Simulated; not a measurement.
**The ZnS/CdS superlattice along [001]: levels across the interface**

Wanted: how the levels line up in the ZnS/CdS superlattice along [001]. Spin–orbit coupling is left out of the bands throughout.

Program: an electronic-structure code. Level of theory: DFT, LDA, plane-wave PAW, scalar-relativistic; PAW set soft_1. Results are calculated unless marked as measured.

### Step 1. Set-up

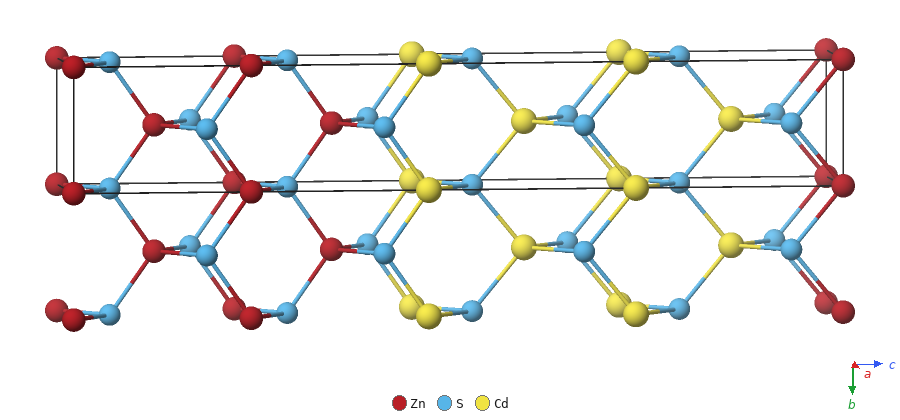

The cell as given, from the side, with the c axis across the page (zinc red, sulfur blue, cadmium yellow). 1×2×1 cells are drawn. Some periodic images of atoms are drawn too.

The cell holds 16 atoms: 4 Zn, 8 S and 4 Cd. Cell: a = 3.821 Å, b = 3.821 Å, c = 23.418 Å, α = 90.0°, β = 90.0°, γ = 90.0°. It derives from ZnS and CdS. How the cell was made: superlattice; lower half ZnS; upper half CdS; 8 atomic planes a side; in-plane lattice 5.404 Å as the cubic edge; in-plane lattice (Å): 5.404. The structure's axis is c.

### Step 2. Relaxing the atoms

Atoms near a foreign or missing neighbour move off the ideal sites, so they are relaxed first.

input.yaml

```yaml
crystal:
  lattice:
    - [3.8212050455, 0.0, 0.0]
    - [0.0, 3.8212050455, 0.0]
    - [0.0, 0.0, 23.4178]
  atoms:
    - { symbol: Zn, position: [0.0, 0.0, 0.0] }
    - { symbol: S, position: [0.5, 0.0, 0.057691158] }
    - { symbol: Zn, position: [0.5, 0.5, 0.115382316] }
    - { symbol: S, position: [0.0, 0.5, 0.173073474] }
    - { symbol: Zn, position: [0.0, 0.0, 0.230764632] }
    - { symbol: S, position: [0.5, 0.0, 0.28845579] }
    - { symbol: Zn, position: [0.5, 0.5, 0.346146948] }
    - { symbol: S, position: [0.0, 0.5, 0.4038381061] }
    - { symbol: Cd, position: [0.0, 0.0, 0.4615292641] }
    - { symbol: S, position: [0.5, 0.0, 0.5288381061] }
    - { symbol: Cd, position: [0.5, 0.5, 0.596146948] }
    - { symbol: S, position: [0.0, 0.5, 0.66345579] }
    - { symbol: Cd, position: [0.0, 0.0, 0.730764632] }
    - { symbol: S, position: [0.5, 0.0, 0.798073474] }
    - { symbol: Cd, position: [0.5, 0.5, 0.865382316] }
    - { symbol: S, position: [0.0, 0.5, 0.932691158] }
kpoints:
  mp_grid: { grid: [6, 6, 1] }
scf:
  occupations: { method: fermi_dirac, width: 0.02 }
  n_extra_bands: 16
hamiltonian:
  xc: lda
  pseudopotentials: { kind: paw, paw: { folder: soft_1 }, xc_functional: pbe }
output:
  forces: true
relax:
  f_tol: 0.03
  max_steps: 40
  cell: { fix: [a, b, angles] }
```

Run with:

```bash
> dft run input.yaml --threads 4 --pin off --max-ram 11264MiB --backend cpu --events-out ev --progress --plain --runs-dir out
```

Numbers of over 12 decimals in the logs are rounded to 6 here.

What it wrote:

```text
scf.n_extra_bands = 16 over 88 filled bands (N_el = 176.0): the run solves 104 bands
Engine: dft, x86_64-unknown-linux-gnu
Pseudopotentials: kind: paw
Pseudopotential: Zn, paw, valence charge 12, recommended cutoff 420 eV (normal), soft_1/Zn.paw
Pseudopotential: S, paw, valence charge 6, recommended cutoff 420 eV (normal), soft_1/S.paw
Pseudopotential: Cd, paw, valence charge 20, recommended cutoff 420 eV (normal), soft_1/Cd.paw
Functional definition: SPW92
  exchange = slater_x
  correlation = pw_c
Crystal: 16 atoms, lattice volume = 341.938 Å³
Basis set: ecut = 420 eV, 6671 PW (Γ)
Bands: 104, of which v1, the nominal top of the filled ones, is band 88 counted from 1 (87 counted from 0)
Symmetry: 4 space group operations
Space group: Pmm2 (ITA 25), of the structure as read, at distance tolerance 7.0e-5 Å
k-points: 16 of 36
Non-local potential: Zn, projectors of the file, l = 0: 2, l = 1: 2, l = 2: 3, l = 3: 1
Non-local potential: S, projectors of the file, l = 0: 2, l = 1: 2, l = 2: 1
Non-local potential: Cd, projectors of the file, l = 0: 3, l = 1: 2, l = 2: 2, l = 3: 1
PAW form: soft (Blöchl's): semilocal exchange-correlation on the pseudo side does not see the compensation charge
PAW frozen core: Zn, regenerated for the run's functional, and the local potential with it (the file was generated under x = pbe(κ = 0.804, μ = 0.219515), c = pbe(β = 0.066725))
PAW frozen core: S, regenerated for the run's functional, and the local potential with it (the file was generated under x = pbe(κ = 0.804, μ = 0.219515), c = pbe(β = 0.066725))
PAW frozen core: Cd, regenerated for the run's functional, and the local potential with it (the file was generated under x = pbe(κ = 0.804, μ = 0.219515), c = pbe(β = 0.066725))
PAW one-centre angular grid: Zn, 590 points (default); XC on 64 Gauss nodes
PAW one-centre angular grid: S, 110 points (default); XC on 64 Gauss nodes
PAW one-centre angular grid: Cd, 590 points (default); XC on 64 Gauss nodes
Initial density: superposition of atomic densities (chi_scale 0.1, normalization cell, long waves of neutral atoms (reshape's long-wave potential 2.03 eV rms, cloud 2.49 Å wide))
Initial wavefunctions: pseudopotential atomic-orbital guess
Functional: x = slater, c = lda
SCF iter   1: F=—  HF=-52424.500624 eV  |F-HF|=—  |Δ(HF+E_count)|=         —  Δρ=2.89e-2  dr2=2.31e0  ethr=3.10e-3  ⟨swp⟩=6.8  Hψ=7069  notcnv=0  defer=20
preconditioner: auto → Resta (q_TF=auto, 2.442 Å⁻¹)  ε∞=5.8  [insulator: Δε(μ)=1.397 eV  Ē_g=11.016 eV  σ=0.020 eV  W_gap=1.00  n_scr=90 (ndim 8)  ℏωp=24.1 eV  f_vac=0.010  D(μ)=0.00/eV (n_scr^D=0)  ε∞_Penn≈5.8]
SCF iter   2: F=—  HF=-52423.917777 eV  |F-HF|=—  |Δ(HF+E_count)|=   5.83e-1  Δρ=1.38e-2  dr2=5.57e-1  ethr=1.31e-3  ⟨swp⟩=2.0  Hψ=3000  notcnv=0  defer=149
SCF iter   3: F=—  HF=-52423.813208 eV  |F-HF|=—  |Δ(HF+E_count)|=   1.05e-1  Δρ=6.23e-3  dr2=9.38e-2  ethr=3.16e-4  ⟨swp⟩=2.1  Hψ=2344  notcnv=0  defer=149
SCF iter   4: F=—  HF=-52423.788693 eV  |F-HF|=—  |Δ(HF+E_count)|=   2.45e-2  Δρ=2.93e-3  dr2=1.81e-2  ethr=5.33e-5  ⟨swp⟩=3.2  Hψ=2807  notcnv=0  defer=143
SCF iter   5: F=—  HF=-52423.784291 eV  |F-HF|=—  |Δ(HF+E_count)|=   4.40e-3  Δρ=8.03e-4  dr2=2.12e-3  ethr=1.03e-5  ⟨swp⟩=2.0  Hψ=2369  notcnv=0  defer=143
SCF iter   6: F=—  HF=-52423.784816 eV  |F-HF|=—  |Δ(HF+E_count)|=   5.25e-4  Δρ=2.38e-4  dr2=1.83e-4  ethr=1.21e-6  ⟨swp⟩=2.8  Hψ=2623  notcnv=0  defer=143
SCF iter   7: F=—  HF=-52423.784914 eV  |F-HF|=—  |Δ(HF+E_count)|=   9.87e-5  Δρ=1.33e-4  dr2=3.73e-5  ethr=1.04e-7  ⟨swp⟩=2.0  Hψ=2122  notcnv=0  defer=143
SCF iter   8: F=—  HF=-52423.784495 eV  |F-HF|=—  |Δ(HF+E_count)|=   4.20e-4  Δρ=7.54e-5  dr2=1.10e-5  ethr=2.12e-8  ⟨swp⟩=2.0  Hψ=2288  notcnv=0  defer=143
SCF iter   9: F=—  HF=-52423.784491 eV  |F-HF|=—  |Δ(HF+E_count)|=   4.21e-6  Δρ=1.32e-5  dr2=4.04e-7  ethr=6.27e-9  ⟨swp⟩=2.0  Hψ=2495  notcnv=0  defer=143
SCF iter  10: F=-52423.784491 eV  HF=-52423.784491 eV  |F-HF|=1.65e-8  |Δ(HF+E_count)|=   7.43e-8  Δρ=6.11e-6  dr2=7.83e-8  ethr=5.68e-11  ⟨swp⟩=5.2  Hψ=6564  notcnv=0
SCF 1 converged in 10 iterations: F = -52423.784491 eV  dr2 = 7.83e-8
  greatest PAW one-centre occupation: 1.001 electrons in one spin orbital (limit 2), on the Cd atom at site 8 (counted from 0), in its partial waves of l = 0
relax step   1: F+E_penalty+E_count = -52423.78449065 eV  Δ(F+E_penalty+E_count) = +0.000e0 eV  max|allowed force component| = 1.814e0 eV/Å  Δτ_max = 0.0000 Å  P = -0.715 GPa  Ω = 341.938 Å³  fix = [a, b, alpha, beta, gamma]  reactions: a -0.392, b +0.699 GPa  (10 SCF iters, dr2 threshold 1.00e-7 eV, accepted)
Crystal: 16 atoms, lattice volume = 335.812 Å³
Basis set: ecut = 420 eV, 6533 PW (Γ)
Initial density: handed on by an earlier stage of this run
Initial wavefunctions: those handed on with the density
iter 1 solved again at ethr=4.88e-5 eV; its pass at ethr=3.10e-3 eV (dr2=8.59e-2 eV) is discarded
SCF iter   1: F=—  HF=-52424.251426 eV  |F-HF|=—  |Δ(HF+E_count)|=         —  Δρ=7.92e-3  dr2=8.71e-2  ethr=4.88e-5  ⟨swp⟩=4.1  Hψ=8861  notcnv=0  defer=1
preconditioner: auto → Resta (q_TF=auto, 2.450 Å⁻¹)  ε∞=6.0  [insulator: Δε(μ)=1.213 eV  Ē_g=10.850 eV  σ=0.020 eV  W_gap=1.00  n_scr=88 (ndim 8)  ℏωp=24.3 eV  f_vac=0.046  D(μ)=0.00/eV (n_scr^D=0)  ε∞_Penn≈6.0]
SCF iter   2: F=—  HF=-52424.239352 eV  |F-HF|=—  |Δ(HF+E_count)|=   1.21e-2  Δρ=4.34e-3  dr2=2.85e-2  ethr=4.88e-5  ⟨swp⟩=2.1  Hψ=2196  notcnv=0  defer=11
SCF iter   3: F=—  HF=-52424.236385 eV  |F-HF|=—  |Δ(HF+E_count)|=   2.97e-3  Δρ=1.28e-3  dr2=3.54e-3  ethr=1.62e-5  ⟨swp⟩=3.1  Hψ=2957  notcnv=0  defer=12
SCF iter   4: F=—  HF=-52424.234945 eV  |F-HF|=—  |Δ(HF+E_count)|=   1.44e-3  Δρ=4.27e-4  dr2=7.86e-4  ethr=2.01e-6  ⟨swp⟩=2.1  Hψ=2840  notcnv=0  defer=31
SCF iter   5: F=—  HF=-52424.234383 eV  |F-HF|=—  |Δ(HF+E_count)|=   5.62e-4  Δρ=1.14e-4  dr2=6.43e-5  ethr=4.47e-7  ⟨swp⟩=2.0  Hψ=2653  notcnv=0  defer=31
SCF iter   6: F=—  HF=-52424.234377 eV  |F-HF|=—  |Δ(HF+E_count)|=   5.26e-6  Δρ=4.94e-5  dr2=9.88e-6  ethr=3.65e-8  ⟨swp⟩=2.1  Hψ=2832  notcnv=0  defer=31
SCF iter   7: F=—  HF=-52424.234378 eV  |F-HF|=—  |Δ(HF+E_count)|=   4.58e-7  Δρ=2.91e-5  dr2=2.21e-6  ethr=5.62e-9  ⟨swp⟩=2.0  Hψ=2922  notcnv=0  defer=31
SCF iter   8: F=-52424.234377 eV  HF=-52424.234377 eV  |F-HF|=6.45e-7  |Δ(HF+E_count)|=   4.24e-7  Δρ=1.51e-5  dr2=4.58e-7  ethr=9.09e-10  ⟨swp⟩=5.0  Hψ=6282  notcnv=0
SCF 2 converged in 8 iterations: F = -52424.234377 eV  dr2 = 4.58e-7
relax step   2: F+E_penalty+E_count = -52424.23437685 eV  Δ(F+E_penalty+E_count) = -4.499e-1 eV  max|allowed force component| = 5.384e-1 eV/Å  Δτ_max = 0.1647 Å  P = +0.259 GPa  Ω = 335.812 Å³  energy of the carried Pulay correction = +1.540e-3 eV  fix = [a, b, alpha, beta, gamma]  reactions: a +0.655, b +0.851 GPa  (8 SCF iters, dr2 threshold 1.60e-6 eV, accepted)
Crystal: 16 atoms, lattice volume = 333.533 Å³
Basis set: ecut = 420 eV, 6517 PW (Γ)
iter 1 solved again at ethr=3.78e-6 eV; its pass at ethr=3.10e-3 eV (dr2=6.65e-3 eV) is discarded
SCF iter   1: F=—  HF=-52424.272857 eV  |F-HF|=—  |Δ(HF+E_count)|=         —  Δρ=2.05e-3  dr2=6.67e-3  ethr=3.78e-6  ⟨swp⟩=3.8  Hψ=8457  notcnv=0
preconditioner: auto → Resta (q_TF=auto, 2.453 Å⁻¹)  ε∞=6.0  [insulator: Δε(μ)=1.240 eV  Ē_g=10.874 eV  σ=0.020 eV  W_gap=1.00  n_scr=88 (ndim 8)  ℏωp=24.4 eV  f_vac=0.046  D(μ)=0.00/eV (n_scr^D=0)  ε∞_Penn≈6.0]
SCF iter   2: F=—  HF=-52424.271904 eV  |F-HF|=—  |Δ(HF+E_count)|=   9.53e-4  Δρ=1.11e-3  dr2=2.02e-3  ethr=3.78e-6  ⟨swp⟩=2.0  Hψ=1798  notcnv=0
SCF iter   3: F=—  HF=-52424.271837 eV  |F-HF|=—  |Δ(HF+E_count)|=   6.72e-5  Δρ=4.73e-4  dr2=4.12e-4  ethr=1.15e-6  ⟨swp⟩=2.1  Hψ=2660  notcnv=0
SCF iter   4: F=—  HF=-52424.271207 eV  |F-HF|=—  |Δ(HF+E_count)|=   6.30e-4  Δρ=1.21e-4  dr2=6.59e-5  ethr=2.34e-7  ⟨swp⟩=2.0  Hψ=2393  notcnv=0
SCF iter   5: F=—  HF=-52424.271194 eV  |F-HF|=—  |Δ(HF+E_count)|=   1.24e-5  Δρ=3.63e-5  dr2=4.86e-6  ethr=3.74e-8  ⟨swp⟩=2.1  Hψ=2679  notcnv=0
SCF iter   6: F=-52424.271193 eV  HF=-52424.271194 eV  |F-HF|=2.07e-7  |Δ(HF+E_count)|=   7.54e-7  Δρ=1.37e-5  dr2=6.83e-7  ethr=9.09e-10  ⟨swp⟩=5.0  Hψ=6330  notcnv=0
SCF 3 converged in 6 iterations: F = -52424.271193 eV  dr2 = 6.83e-7
relax step   3: F+E_penalty+E_count = -52424.27119336 eV  Δ(F+E_penalty+E_count) = -3.682e-2 eV  max|allowed force component| = 1.963e-2 eV/Å  Δτ_max = 0.0623 Å  P = +0.761 GPa  Ω = 333.533 Å³  energy of the carried Pulay correction = +2.120e-3 eV  fix = [a, b, alpha, beta, gamma]  reactions: a +1.156, b +1.173 GPa  (6 SCF iters, dr2 threshold 1.60e-6 eV, accepted)
Initial wavefunctions: pseudopotential atomic-orbital guess (no wavefunctions were taken with the density)
iter 1 solved again at ethr=9.93e-8 eV; its pass at ethr=3.10e-3 eV (dr2=1.75e-4 eV) is discarded
SCF iter   1: F=—  HF=-52424.269512 eV  |F-HF|=—  |Δ(HF+E_count)|=         —  Δρ=5.61e-5  dr2=2.89e-6  ethr=9.93e-8  ⟨swp⟩=5.9  Hψ=13558  notcnv=0  defer=2
preconditioner: auto → Resta (q_TF=auto, 2.453 Å⁻¹)  ε∞=6.0  [insulator: Δε(μ)=1.239 eV  Ē_g=10.875 eV  σ=0.020 eV  W_gap=1.00  n_scr=88 (ndim 8)  ℏωp=24.4 eV  f_vac=0.047  D(μ)=0.00/eV (n_scr^D=0)  ε∞_Penn≈6.0]
SCF iter   2: F=—  HF=-52424.269101 eV  |F-HF|=—  |Δ(HF+E_count)|=   4.11e-4  Δρ=5.02e-5  dr2=3.56e-6  ethr=1.64e-9  ⟨swp⟩=2.8  Hψ=3453  notcnv=0  defer=1
SCF iter   3: F=—  HF=-52424.269102 eV  |F-HF|=—  |Δ(HF+E_count)|=   1.99e-7  Δρ=1.65e-5  dr2=4.06e-7  ethr=1.64e-9  ⟨swp⟩=2.0  Hψ=2334  notcnv=0  defer=1
SCF iter   4: F=—  HF=-52424.269101 eV  |F-HF|=—  |Δ(HF+E_count)|=   5.47e-7  Δρ=2.97e-6  dr2=3.00e-8  ethr=2.31e-10  ⟨swp⟩=2.0  Hψ=2368  notcnv=0  defer=1
SCF iter   5: F=—  HF=-52424.269101 eV  |F-HF|=—  |Δ(HF+E_count)|=   2.07e-8  Δρ=1.96e-6  dr2=1.33e-8  ethr=1.71e-11  ⟨swp⟩=2.0  Hψ=2784  notcnv=0  defer=1
SCF iter   6: F=—  HF=-52424.269101 eV  |F-HF|=—  |Δ(HF+E_count)|=   1.50e-9  Δρ=7.51e-7  dr2=1.78e-9  ethr=7.55e-12  ⟨swp⟩=2.1  Hψ=2397  notcnv=0  defer=1
SCF iter   7: F=-52424.269101 eV  HF=-52424.269101 eV  |F-HF|=7.28e-12  |Δ(HF+E_count)|=  3.64e-10  Δρ=2.01e-7  dr2=1.03e-10  ethr=1.00e-12  ⟨swp⟩=4.0  Hψ=7377  notcnv=0
SCF 4 converged in 7 iterations: F = -52424.269101 eV  dr2 = 1.03e-10
relax step   4: F+E_penalty+E_count = -52424.26910115 eV  Δ(F+E_penalty+E_count) = +2.092e-3 eV  max|allowed force component| = 1.964e-2 eV/Å  Δτ_max = 0.0000 Å  P = +0.761 GPa  Ω = 333.533 Å³  fix = [a, b, alpha, beta, gamma]  reactions: a +1.157, b +1.174 GPa  stress off target by 4.79e-2 GPa on what of the cell is left free  SCF on the basis re-selected at this cell (its energy is not comparable with the rows above)  (7 SCF iters)
basis re-selected at this cell: Δ(F+E_penalty+E_count) = +2.092e-3 eV, ΔP = -0.000 GPa vs the last step (what re-selecting the basis moved, of the pressure what is left beyond the Pulay correction that the steps carried, after the strain that the cell walked since its last selection, with what the two solves' SCF thresholds leave and, on support functions, any second-order correction that the steps lacked; it is no m [...]
SCF converged after 7 iterations
Free energy (F): -52424.269101 eV
Harris-Foulkes:  -52424.269101 eV  (|F-HF|=7.28e-12)
Internal energy: -52424.269101 eV  (E = F + TS)
E sigma→0 (E₀):  -52424.269101 eV
Fermi energy:    7.784668 eV
--- Per-component energies (eV) ---
  E_band       = -1942.879190
  E_kinetic    = 3215.229291
  E_local      = -26195.924041  (includes V_loc(G=0)·N_el)
  E_nonlocal   = 4080.651447
  E_hartree    = 11309.559158
  E_xc         = -1645.325317
  E_vxc        = -1662.403351  (∫ρ·V_xc dr)
  E_paw        = -27765.565789  (= ΣΔE_a)
  E_vpaw       = -3999.551239  (= ΣTr[D̂ρ^β])
  E_aug_tail   = 0.000133  (compensation charges beyond the density's cutoff)
  E_ewald      = -15433.414416
  E_core_change = 10.520433  (= ΣΔE_core)
  E_smearing   = -0.000000  (= −TS)
  E_closure    = -0.000000  (closes the sum)
  Σ components = -52424.269101   (vs F -52424.269101, Δ=0.00e0)
--- Forces (eV/Å), atoms counted from 1 ---
  atom   1  Zn     0.00000000    -0.00000000    -0.00101294
  atom   2  S      0.00000000    -0.00000000    -0.00359531
  atom   3  Zn    -0.00000000     0.00000000     0.00151030
  atom   4  S      0.00000000    -0.00000000    -0.00532609
  atom   5  Zn     0.00000000    -0.00000000    -0.00074214
  atom   6  S      0.00000000    -0.00000000    -0.00711770
  atom   7  Zn    -0.00000000     0.00000000     0.00036316
  atom   8  S      0.00000000    -0.00000000    -0.01840705
  atom   9  Cd     0.00000000    -0.00000000    -0.01484679
  atom  10  S     -0.00000000     0.00000000     0.00811831
  atom  11  Cd    -0.00000000     0.00000000     0.00687660
  atom  12  S      0.00000000    -0.00000000    -0.00411887
  atom  13  Cd    -0.00000000     0.00000000     0.00492818
  atom  14  S      0.00000000    -0.00000000    -0.00393812
  atom  15  Cd    -0.00000000     0.00000000     0.01766665
  atom  16  S     -0.00000000     0.00000000     0.01964259
  max |Σ_I F_I| component: 7.90e-7 eV/Å
--- Stress (GPa, compression-positive) ---
        1.156966       0.000000      -0.000000
        0.000000       1.173738      -0.000000
       -0.000000      -0.000000      -0.047913
  P = ⅓ Tr σ = 0.7609 GPa (7.609 kbar)
--- Relaxed structure (3 steps of the walk, 3 accepted, 1 SCFs on fresh bases) ---
  F+E_penalty+E_count = -52424.26910115 eV   max|allowed force component| = 1.964e-2 eV/Å   (the final SCF, on the basis selected at the relaxed cell)
  cell:  # Å, volume = 333.5328 Å³
    - [3.8212050455, 0, 0]
    - [0, 3.8212050455, 0]
    - [0, 0, 22.842198]
  atoms:
    - { symbol: Zn, position: [-1.6282864300612801e-18, 0, -0.00159545] }
    - { symbol: S, position: [0.500000, 0, 0.055112] }
    - { symbol: Zn, position: [0.500000, 0.500000, 0.111737] }
    - { symbol: S, position: [-4.7798706929192355e-18, 0.500000, 0.168390] }
    - { symbol: Zn, position: [-5.887583381072835e-18, 0, 0.224996] }
    - { symbol: S, position: [0.500000, 0.0, 0.281608] }
    - { symbol: Zn, position: [0.500000, 0.500000, 0.338209] }
    - { symbol: S, position: [-9.651297130105007e-18, 0.500000, 0.394381] }
    - { symbol: Cd, position: [1.6130635703767448e-18, 0.0, 0.463110] }
    - { symbol: S, position: [0.500000, 0.0, 0.531396] }
    - { symbol: Cd, position: [0.500000, 0.500000, 0.599754] }
    - { symbol: S, position: [4.8126346278315734e-18, 0.500000, 0.668171] }
    - { symbol: Cd, position: [5.899087507710112e-18, 0, 0.736545] }
    - { symbol: S, position: [0.500000, 0, 0.804963] }
    - { symbol: Cd, position: [0.500000, 0.500000, 0.873314] }
    - { symbol: S, position: [9.64621403928217e-18, 0.500000, 0.942143] }
```

The job ended after 33 s (4 threads of Intel Xeon Platinum 8488C (Sapphire Rapids), shared host; peak memory 1.2 GiB; 2.1 min of CPU time).

Relaxation path:

```tsv
step	energy less that of the first step (eV)	largest force component (eV/Å)	pressure (GPa)	volume (Å³)
1	0.0000	1.8138	-0.72	341.94
2	-0.4499	0.5384	0.26	335.81
3	-0.4867	0.0196	0.76	333.53
4*	-0.4846	0.0196	0.76	333.53
```

Relaxation steps marked * repeat the geometry before them on a plane-wave basis chosen anew for their cell, so energy and pressure can jump there.

Forces are held to the 4 operations that the run works with; a distortion that breaks them can't arise in this run.

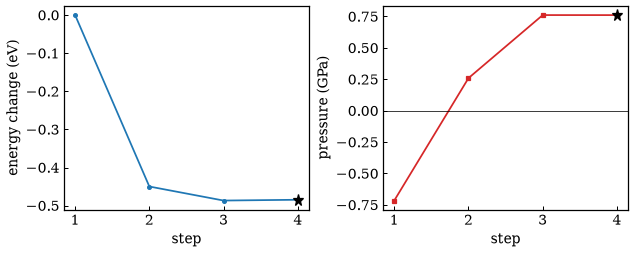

Energy and pressure along the relaxation. Stars mark steps on a basis chosen anew.

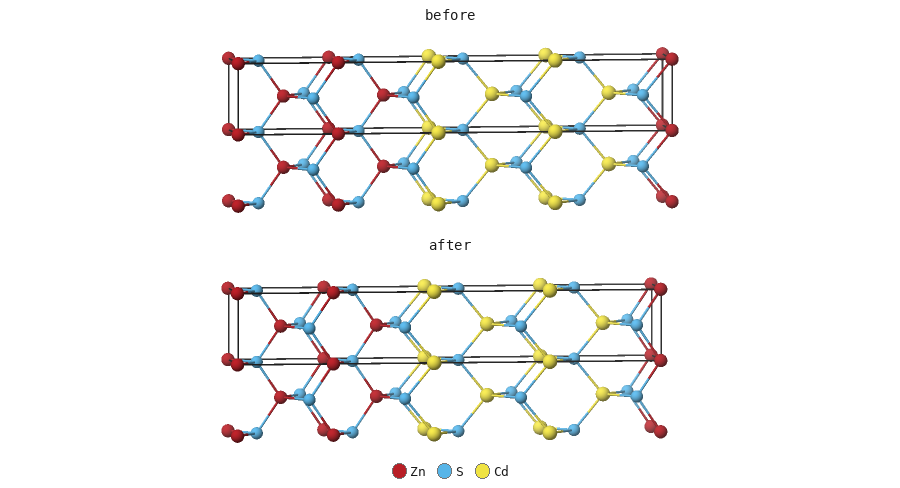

The structure before and after the relaxation, drawn at the same scale.

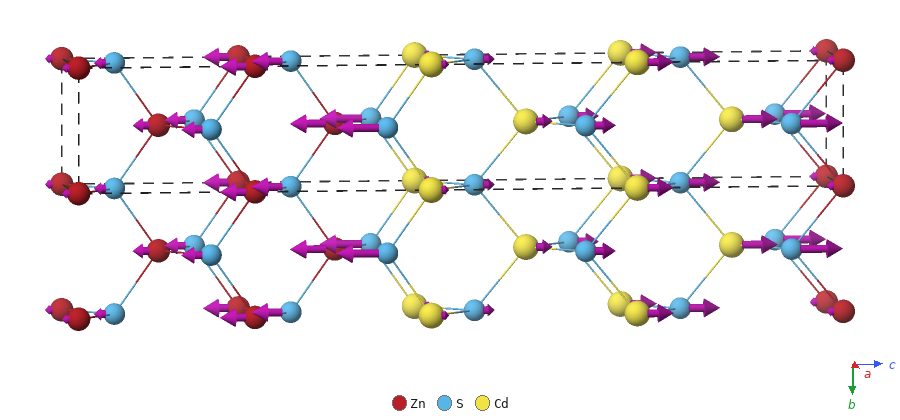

Displacements in the relaxation, exaggerated, measured against the changing cell; the longest in the cell stands for 0.22 Å. 1×2×1 cells are drawn. Some periodic images of atoms are drawn too.

```tsv
cell as run	before	after	change
a (Å)	3.821	3.821	+0.0 %
b (Å)	3.821	3.821	+0.0 %
c (Å)	23.418	22.842	-2.5 %
volume (Å³/atom)	21.37	20.85	-2.5 %
```

The atoms that moved most (Å, as changes of fractional coordinates times the final cell):

```tsv
atom	dx	dy	dz	length
S8	0.000	0.000	-0.216	0.216
S16	0.000	0.000	0.216	0.216
Zn7	0.000	0.000	-0.181	0.181
Cd15	0.000	0.000	0.181	0.181
S14	0.000	0.000	0.157	0.157
S6	0.000	0.000	-0.156	0.156
Cd13	0.000	0.000	0.132	0.132
Zn5	0.000	0.000	-0.132	0.132
```

This step gave:

- free energy: -52424.2691 eV
- Fermi energy: 7.785 eV
- gap by band count: 1.239 eV
- symmetry operations: 4
- pressure: 0.7609 GPa

The relaxation ends with a largest force component of 0.020 eV/Å.

(Continued in part 2 of 3.)

[Logs are printed without paths, hosts, clocks, repeated set-up lines and the standing remarks that a program may print on its own settings, such as how far it seeks lower states.]

[Hosts, paths, dates, database ids (printed as entryN), source tags and the programs' standing remarks are cut or masked in the printed files.]

[Maps of the electrostatic potential energy from the program leave out the sawtooth potential of an applied field or a dipole correction, so their vacuum need not be flat; work functions include it.]
